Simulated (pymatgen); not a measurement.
# Site occupancy in a powder pattern: K for Rb in RbSb₂

RbSb₂ (space group C2/m, No. 12), with a = 14.140 Å, b = 4.202 Å, c = 8.723 Å and β = 105.5° (computed by DFT). Kinematic patterns for neutrons of 1 Å, with 50 % of the Rb atoms replaced at random by K. Each pattern is scaled to its strongest line.

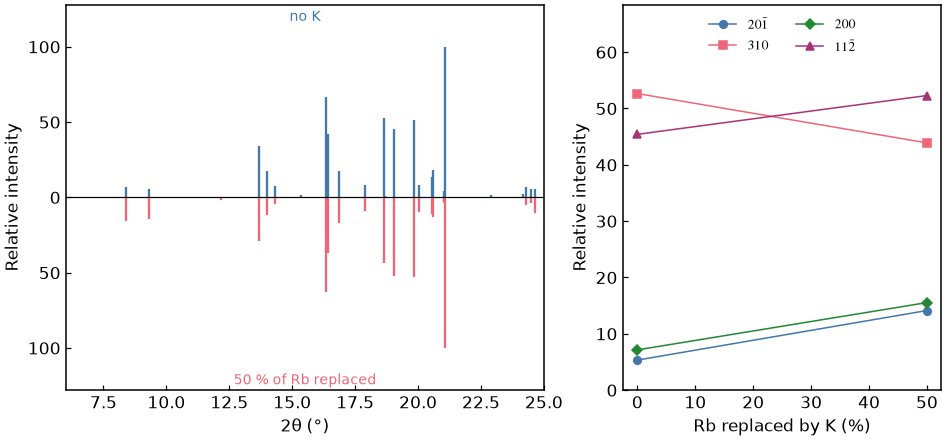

(201̄) at 9.31° changes most, from 5 % of the strongest line to 14 %. For neutrons Rb has a scattering length of 7.1 fm and K one of 3.7 fm, so the site's average goes to 5.4 fm. The cell was kept fixed, so the lines stay where they are; in a real solid solution the lattice constants would change too and shift them. Whether RbSb₂ takes this structure at room conditions isn't tested here.

What the underlying runs cost (pymatgen, neutron powder pattern, RbSb2): 2 runs, 1.3 s each, on 1 thread of Arm Neoverse V2, shared host.
